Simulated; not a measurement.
# CdS: density of states, LDA and PBEsol

CdS in the cubic space group F4̄3m, with a = 5.833 Å. The same cell was run with LDA and PBEsol. Each set counts from its own valence-band top. Curves are smoothed (Gaussian, σ = 0.1 eV).

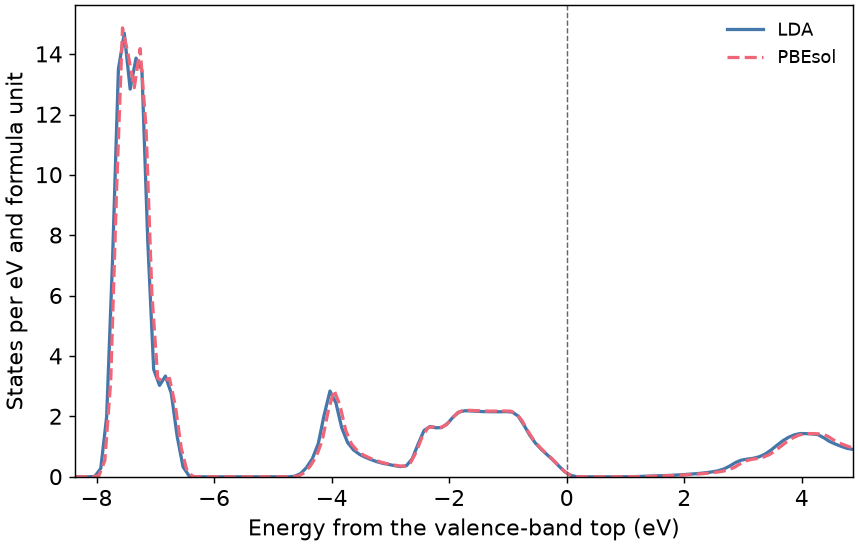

Means are taken over the group of filled bands that holds most of a shell.

```
 level  gap (eV)  mean energy of filled Cd 4d (eV)  mean energy of filled S 3s (eV)  mean energy of filled S 3p (eV)
   LDA      0.86                             −7.35                           −11.92                            −1.97
PBEsol      1.00                             −7.32                           −11.94                            −1.96
```

The gap is 0.14 eV wider with PBEsol. The mean energies in the table differ by less than 0.1 eV.

Values given without a source come from calculations.

Wall times of the underlying runs (SCF, bands and DOS, CdS, 2 atoms, k-mesh 8×8×8, cutoff 420 eV, dense mesh 14×14×14), all on 4 threads of Arm Neoverse V2, shared host:

| level | wall time |
| --- | --- |
| LDA | 4.8 s |
| PBEsol | 4.1 s |
